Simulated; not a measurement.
# Surface and inner layers of TaC(110)

A free-standing slab of TaC with (110) faces, 16 atoms in the cell. Calculated with the PBE functional (a plane-wave cutoff of 420 eV and 8 × 12 × 1 k-points). Curves are smoothed (Gaussian, σ = 0.15 eV).

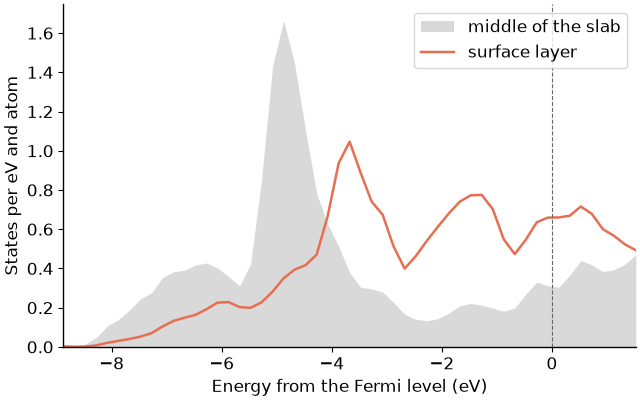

At the Fermi level a surface atom has 0.66 states per eV, an atom in the middle 0.31. Within 1 eV below zero the surface layer's states are mainly Ta 5d (60 %) with C 2p (32 %), those in the middle mainly Ta 5d (72 %) with C 2p (25 %).

Spin–orbit coupling is left out; with Ta it would split and shift some states. So thin a slab has no true bulk in its middle.

Cost of the run (SCF, states at listed k-points and DOS, PBE, TaC, 16 atoms, k-mesh 8×12×1, cutoff 420 eV): 44 s of wall time on 4 threads of Arm Neoverse V1, shared host.
